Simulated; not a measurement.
## Geometry relaxation, with input and output: W3O4 (part 1 of 2)

The run: geometry relaxation of W3O4 (7 atoms in the cell). Method and program: DFT PBE, scalar-relativistic, plane waves, PAW, no spin polarisation.

The structure was made by swapping elements on the sites of another compound; it need not be a known phase. It belongs to a series of runs on one base structure; here: N -> O on all its sites, cell and atoms relaxed. Figures and captions count atoms from 1; the log counts them from 0 in places.

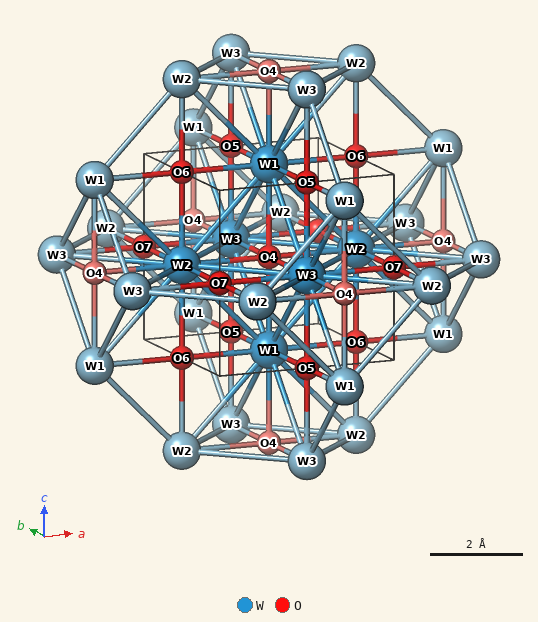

*The input geometry (ball-and-stick view of the cell of the calculation, seen slightly off an axis; neighbours outside the cell are drawn fainter; atoms are numbered from 1 in the order of the input).*

Near neighbours in the crystal (not all of them lie inside the picture): W has 6 O at 2.07 Å and 8 W at 2.93 Å; O has 6 W at 2.07 Å; O has 4 W at 2.07 Å.

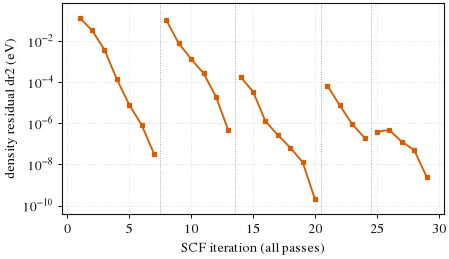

*Convergence of the self-consistent field: density residual dr2 against the SCF iteration. The dotted lines part the SCF passes of the relaxation: geometry steps, rejected trials and re-solves on a re-selected basis.*

The 5 passes take 4 to 7 iterations each, 29 in all.

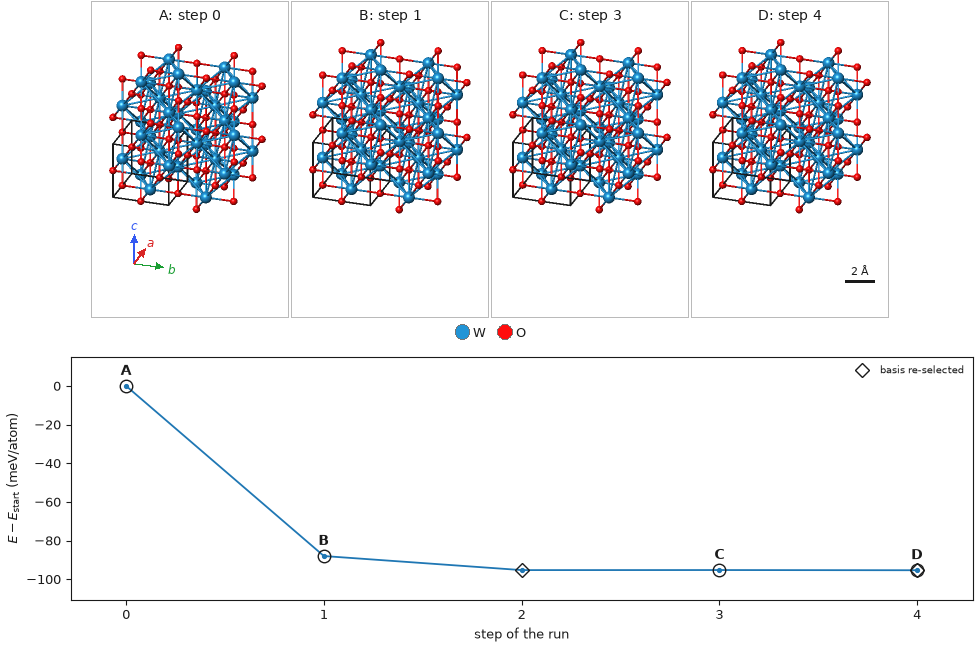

*Frames of the relaxation (ball-and-stick view of the cell of the calculation, repeated 2 × 2 × 2, seen at an oblique angle) above the curves, on which the letters mark them (the first geometry is step 0 here and step 1 in the log).*

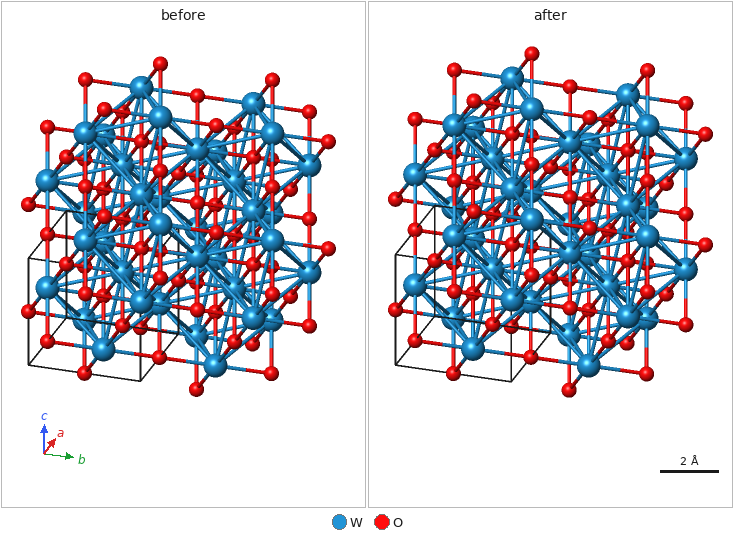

*Before (left) and after (right) the relaxation, at one scale (ball-and-stick view of the cell of the calculation, repeated 2 × 2 × 2, seen at an oblique angle).*

After 2 geometry steps the energy has fallen by 95.2 meV per atom. All forces vanish by symmetry, so only the cell relaxes. The pressure goes from 31.82 to 0.18 GPa. 1 further SCF at an unchanged geometry re-selected the plane-wave basis for the new cell. No atom moves by more than 0.005 Å relative to the cell. Cell: a = b = c 4.145 → 4.284 Å (+3.4 %). Volume +10.4 %. Among the contacts that change: W1–W2 2.931 → 3.029 Å, W1–O4 2.072 → 2.142 Å. The space group stays Pm-3m (No. 221). The energy change given includes the shifts at the re-selections in mid-walk, which come without any move. A last SCF at the same geometry on a re-selected plane-wave basis shifts the energy by −0.1 meV per atom. (Atoms are counted from 1 in the order of the input.)

The input that produced these results follows, with the program's output.

### Input
```yaml
crystal:
  lattice:
    - [4.1446000397, 0.0, 0.0]
    - [0.0, 4.1446000397, 0.0]
    - [0.0, 0.0, 4.1446000397]
  atoms:
    - { symbol: W, position: [0.5, 0.5, 0.0] }
    - { symbol: W, position: [0.0, 0.5, 0.5] }
    - { symbol: W, position: [0.5, 0.0, 0.5] }
    - { symbol: O, position: [0.5, 0.5, 0.5] }
    - { symbol: O, position: [0.5, 0.0, 0.0] }
    - { symbol: O, position: [0.0, 0.5, 0.0] }
    - { symbol: O, position: [0.0, 0.0, 0.5] }
basis:
  ecutwfc: 420
kpoints:
  mp_grid: { grid: [6, 6, 6] }
hamiltonian:
  xc: pbe
scf:
  occupations: { method: gaussian, width: 0.1 }
output:
  forces: true
  stress: true
  eigenvalues: true
relax:
  adjacent_minimum: "off"
  f_tol: 0.05
  max_steps: 60
  cell: { stress_tol: 0.5 }
```

Command:
```bash
dft run input.yaml --threads 2 --pin off --max-ram 5120MiB --backend cpu --events-out ev --progress --plain --runs-dir out
```

### Output
```
Engine: dft, x86_64-unknown-linux-gnu
Pseudopotentials: kind: paw
Pseudopotential: W, paw, valence charge 14, recommended cutoff 420 eV (normal), W.paw
Pseudopotential: O, paw, valence charge 6, recommended cutoff 420 eV (normal), O.paw
Functional definition: PBE
  parameter kappa = 0.804
  parameter beta = 0.06672455060314922
  exchange = pbe_x(kappa = kappa, mu = beta*pi^2/3)
  correlation = pbe_c(beta = beta)
Crystal: 7 atoms, lattice volume = 71.195 Å³
Basis set: ecut = 420 eV, 1357 PW (Γ), exchange–correlation on 60×60×60 points (8 copies of the dense FFT grid, shifted against one another)
Bands: 40, of which v1, the nominal top of the filled ones, is band 33 counted from 1 (32 counted from 0)
Symmetry: 48 space group operations
Space group: Pm-3m (ITA 221), of the structure as read, at distance tolerance 4.1e-5 Å
k-points: 20 of 216
Non-local potential: W, projectors of the file, l = 0: 3, l = 1: 2, l = 2: 2, l = 3: 1
Non-local potential: O, projectors of the file, l = 0: 2, l = 1: 2, l = 2: 1
PAW form: soft (Blöchl's): semilocal exchange-correlation on the pseudo side does not see the compensation charge
PAW one-centre angular grid: W, 590 points (default); XC on 64 Gauss nodes
PAW one-centre angular grid: O, 110 points (default); XC on 64 Gauss nodes
Initial density: superposition of atomic densities (neutral atoms: chi_scale 0, normalization atom), corrected by the library's trained network
Initial wavefunctions: pseudopotential atomic-orbital guess
Functional: x = pbe(κ = 0.804, μ = 0.2195149727645171), c = pbe(β = 0.06672455060314922)
SCF iter   1: F=—  HF=-33416.811296 eV  |F-HF|=—  |Δ(HF+E_count)|=         —  Δρ=1.35e-2  dr2=1.38e-1  ethr=1.77e-3  ⟨swp⟩=6.3  Hψ=3237  notcnv=0
preconditioner: auto → LDOS  [metal: Δε(μ)=0.034 eV  Ē_g=10.998 eV  σ=0.100 eV  W_gap=0.19  n_scr=26 (ndim 8)  ℏωp=28.5 eV  f_vac=0.027  D(μ)=7.48/eV (n_scr^D=92)  β→1.0]
SCF iter   2: F=—  HF=-33416.789082 eV  |F-HF|=—  |Δ(HF+E_count)|=   2.22e-2  Δρ=6.98e-3  dr2=3.37e-2  ethr=2.09e-4  ⟨swp⟩=1.6  Hψ=988  notcnv=0
SCF iter   3: F=—  HF=-33416.782992 eV  |F-HF|=—  |Δ(HF+E_count)|=   6.09e-3  Δρ=2.18e-3  dr2=3.93e-3  ethr=5.10e-5  ⟨swp⟩=2.0  Hψ=1196  notcnv=0
SCF iter   4: F=—  HF=-33416.781802 eV  |F-HF|=—  |Δ(HF+E_count)|=   1.19e-3  Δρ=5.41e-4  dr2=1.43e-4  ethr=5.96e-6  ⟨swp⟩=2.0  Hψ=1127  notcnv=0
SCF iter   5: F=—  HF=-33416.781781 eV  |F-HF|=—  |Δ(HF+E_count)|=   2.18e-5  Δρ=1.19e-4  dr2=8.18e-6  ethr=2.17e-7  ⟨swp⟩=2.0  Hψ=1187  notcnv=0
SCF iter   6: F=—  HF=-33416.781994 eV  |F-HF|=—  |Δ(HF+E_count)|=   2.13e-4  Δρ=4.95e-5  dr2=8.52e-7  ethr=1.24e-8  ⟨swp⟩=2.4  Hψ=1474  notcnv=0  defer=1
SCF iter   7: F=-33416.781994 eV  HF=-33416.781994 eV  |F-HF|=2.19e-8  |Δ(HF+E_count)|=   9.67e-9  Δρ=7.66e-6  dr2=3.34e-8  ethr=1.52e-10  ⟨swp⟩=10.6  Hψ=3959  notcnv=0
SCF 1 converged in 7 iterations: F = -33416.781994 eV  dr2 = 3.34e-8
  greatest PAW one-centre occupation: 0.999 electrons in one spin orbital (limit 2), on the W atom at site 2 (counted from 0), in its partial waves of l = 0
relax step   1: F+E_penalty+E_count = -33416.78199356 eV  Δ(F+E_penalty+E_count) = +0.000e0 eV  max|allowed force component| = 2.284e-29 eV/Å  Δτ_max = 0.0000 Å  P = +31.815 GPa  Ω = 71.195 Å³  (7 SCF iters, dr2 threshold 1.00e-7 eV, accepted)
Crystal: 7 atoms, lattice volume = 78.386 Å³
Basis set: ecut = 420 eV, 1551 PW (Γ), exchange–correlation on 60×60×60 points (8 copies of the dense FFT grid, shifted against one another)
Initial density: handed on by an earlier stage of this run
Initial wavefunctions: those handed on with the density
iter 1 solved again at ethr=1.57e-4 eV; its pass at ethr=3.10e-3 eV (dr2=1.04e-1 eV) is discarded
SCF iter   1: F=—  HF=-33417.424463 eV  |F-HF|=—  |Δ(HF+E_count)|=         —  Δρ=1.28e-2  dr2=1.06e-1  ethr=1.57e-4  ⟨swp⟩=2.0  Hψ=4317  notcnv=0
preconditioner: auto → LDOS  [metal: Δε(μ)=0.019 eV  Ē_g=10.118 eV  σ=0.100 eV  W_gap=0.11  n_scr=26 (ndim 8)  ℏωp=27.2 eV  f_vac=0.045  D(μ)=9.93/eV (n_scr^D=146)  β→1.0]
SCF iter   2: F=—  HF=-33417.396543 eV  |F-HF|=—  |Δ(HF+E_count)|=   2.79e-2  Δρ=4.47e-3  dr2=7.74e-3  ethr=1.57e-4  ⟨swp⟩=2.0  Hψ=1348  notcnv=0
SCF iter   3: F=—  HF=-33417.397674 eV  |F-HF|=—  |Δ(HF+E_count)|=   1.13e-3  Δρ=1.29e-3  dr2=1.37e-3  ethr=1.17e-5  ⟨swp⟩=2.0  Hψ=1163  notcnv=0
SCF iter   4: F=—  HF=-33417.397508 eV  |F-HF|=—  |Δ(HF+E_count)|=   1.66e-4  Δρ=5.44e-4  dr2=2.73e-4  ethr=2.07e-6  ⟨swp⟩=2.1  Hψ=1117  notcnv=0
SCF iter   5: F=—  HF=-33417.397841 eV  |F-HF|=—  |Δ(HF+E_count)|=   3.33e-4  Δρ=1.25e-4  dr2=2.02e-5  ethr=4.14e-7  ⟨swp⟩=2.0  Hψ=1136  notcnv=0
SCF iter   6: F=-33417.397838 eV  HF=-33417.397838 eV  |F-HF|=2.92e-7  |Δ(HF+E_count)|=   3.44e-6  Δρ=2.68e-5  dr2=4.55e-7  ethr=1.06e-9  ⟨swp⟩=6.0  Hψ=4072  notcnv=0
SCF 2 converged in 6 iterations: F = -33417.397838 eV  dr2 = 4.55e-7
relax step   2: F+E_penalty+E_count = -33417.39783764 eV  Δ(F+E_penalty+E_count) = -6.158e-1 eV  max|allowed force component| = 8.823e-30 eV/Å  Δτ_max = 0.0000 Å  P = -0.134 GPa  Ω = 78.386 Å³  energy of the carried Pulay correction = -2.989e-2 eV  (6 SCF iters, dr2 threshold 7.00e-7 eV, accepted)
Initial wavefunctions: pseudopotential atomic-orbital guess (no wavefunctions were taken with the density)
iter 1 solved again at ethr=3.07e-7 eV; its pass at ethr=3.10e-3 eV (dr2=2.03e-4 eV) is discarded
SCF iter   1: F=—  HF=-33417.447472 eV  |F-HF|=—  |Δ(HF+E_count)|=         —  Δρ=1.21e-3  dr2=1.79e-4  ethr=3.07e-7  ⟨swp⟩=3.5  Hψ=5249  notcnv=0
preconditioner: auto → LDOS  [metal: Δε(μ)=0.009 eV  Ē_g=10.126 eV  σ=0.100 eV  W_gap=0.05  n_scr=26 (ndim 8)  ℏωp=27.2 eV  f_vac=0.031  D(μ)=9.59/eV (n_scr^D=146)  β→1.0]
SCF iter   2: F=—  HF=-33417.448342 eV  |F-HF|=—  |Δ(HF+E_count)|=   8.71e-4  Δρ=3.08e-4  dr2=3.47e-5  ethr=2.71e-7  ⟨swp⟩=2.0  Hψ=1218  notcnv=0
SCF iter   3: F=—  HF=-33417.448771 eV  |F-HF|=—  |Δ(HF+E_count)|=   4.29e-4  Δρ=6.40e-5  dr2=1.27e-6  ethr=5.26e-8  ⟨swp⟩=2.5  Hψ=1423  notcnv=0
SCF iter   4: F=—  HF=-33417.448778 eV  |F-HF|=—  |Δ(HF+E_count)|=   6.38e-6  Δρ=2.23e-5  dr2=2.68e-7  ethr=1.92e-9  ⟨swp⟩=2.8  Hψ=1441  notcnv=0
SCF iter   5: F=—  HF=-33417.448778 eV  |F-HF|=—  |Δ(HF+E_count)|=   3.95e-8  Δρ=8.66e-6  dr2=6.56e-8  ethr=4.07e-10  ⟨swp⟩=2.1  Hψ=1238  notcnv=0
SCF iter   6: F=—  HF=-33417.448778 eV  |F-HF|=—  |Δ(HF+E_count)|=   1.38e-8  Δρ=4.23e-6  dr2=1.29e-8  ethr=9.93e-11  ⟨swp⟩=2.5  Hψ=1238  notcnv=0
SCF iter   7: F=-33417.448778 eV  HF=-33417.448778 eV  |F-HF|=4.37e-11  |Δ(HF+E_count)|=   2.47e-9  Δρ=7.20e-7  dr2=1.97e-10  ethr=1.06e-11  ⟨swp⟩=5.8  Hψ=2963  notcnv=0
SCF 3 converged in 7 iterations: F = -33417.448778 eV  dr2 = 1.97e-10
relax step   3: F+E_penalty+E_count = -33417.44877783 eV  Δ(F+E_penalty+E_count) = -5.094e-2 eV  max|allowed force component| = 7.306e-30 eV/Å  Δτ_max = 0.0000 Å  P = +0.873 GPa  Ω = 78.386 Å³  stress off target by 8.73e-1 GPa  SCF on the basis re-selected at this cell (its energy is not comparable with the rows above)  (7 SCF iters)
basis re-selected at this cell: Δ(F+E_penalty+E_count) = -5.094e-2 eV, ΔP = +1.007 GPa vs the last step (what re-selecting the basis moved, of the pressure what is left beyond the Pulay correction that the steps carried, after the strain that the cell walked since its last selection, with what the two solves' SCF thresholds leave and, on support functions, any second-order correction that the steps lacked; it is no measure of the basis error at this ecutwfc). This SCF's stress stands 8.73e-1 GPa from its target on what of the cell is left free (relax.cell.stress_tol is 5.00e-1 GPa) and its largest allowed force component is 7.31e-30 eV/Å (relax.f_tol is 5.00e-2 eV/Å): not within both, so this SCF does not close the relaxation
Crystal: 7 atoms, lattice volume = 78.602 Å³
iter 1 solved again at ethr=1.42e-7 eV; its pass at ethr=3.10e-3 eV (dr2=9.39e-5 eV) is discarded
```

Time and hardware: the PBE cell relaxation behind this (7 atoms in its input) took 25 s of wall time on 2 threads of Intel Xeon at 2.5 GHz (Skylake/Cascade Lake), with a peak memory of 0.41 GiB. The host was shared, so the time is rough. The program was a development build.
